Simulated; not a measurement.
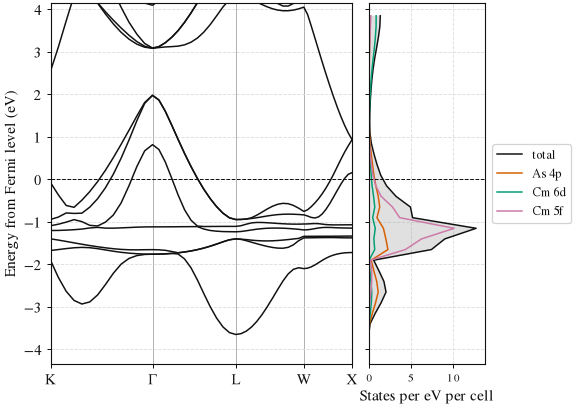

Band structure and density of states. Energies are counted from the Fermi level. The partial curves are projected on Löwdin-orthogonalised atomic shells.

What lattice type does the k path imply?

Answer. A face-centred cubic lattice: the path K–Γ–L–W–X runs through the special points of its Brillouin zone.

System: CmAs, space group Fm-3m, 2 atoms in the cell, a database entry, rescaled.

Method: DFT with r2SCAN, PAW plane waves, Ueff = 5.07 eV on Cm f, no spin polarisation, 5×5×5 k mesh, Fermi-Dirac smearing of 0.1 eV.

Does this material conduct, going by its bands?

Answer. A metal: 3 bands cross the Fermi level along this path.

On which lines of the path do bands cross the Fermi level?

Answer. Bands cross the Fermi level on K–Γ, Γ–L and W–X, and not on L–W.

Which states dominate at the Fermi level?

Answer. By projected weight, the states within 0.3 eV of the Fermi level are As 4p (40 %), Cm 5f (40 %) and Cm 6d (20 %).

The open f shell carries no moment in this run, so this isn't likely the ground state. Spin-orbit coupling is left out, which matters for Cm.

The run behind this (2 atoms in its input) took 75 s of wall time on one thread (processor not recorded). The program was a development build.
